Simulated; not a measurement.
# Atoms in SnS₂

SnS₂ in the trigonal space group P3̄m1, a = 3.673 Å and c = 6.268 Å. The picture shows the structure after relaxing cell and atoms with r²SCAN.

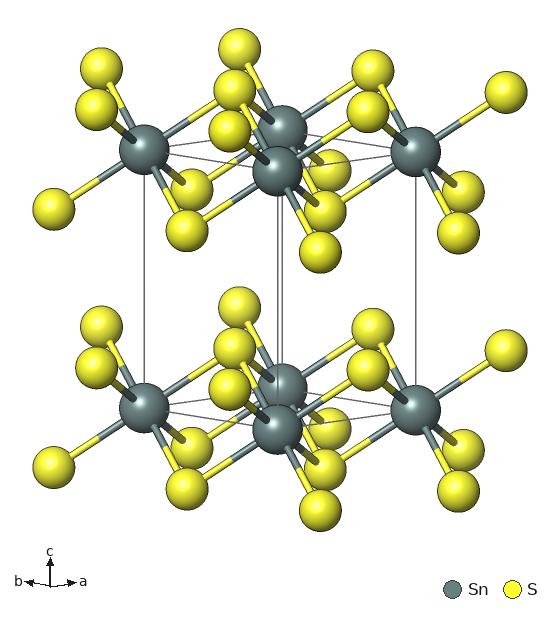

The frame is the conventional cell. Atoms beyond the cell are drawn where they complete the neighbours of those inside.

**How many S atoms surround each Sn, and how are they arranged?** Six S, at the corners of an octahedron, 2.58 Å away.

**And seen from S: to which atoms is it bound?** To three Sn.

**Which formula do these two numbers give?** Each Sn has 6 bonds to S and each S has 3 to Sn, so there are 6/3 = 2 S for each Sn: SnS₂.

Measured cost: 17 s on 4 threads of Arm Neoverse V1, shared host (cell relaxation, r2SCAN, SnS2, 3 atoms, k-mesh 9×9×4, cutoff 500 eV).
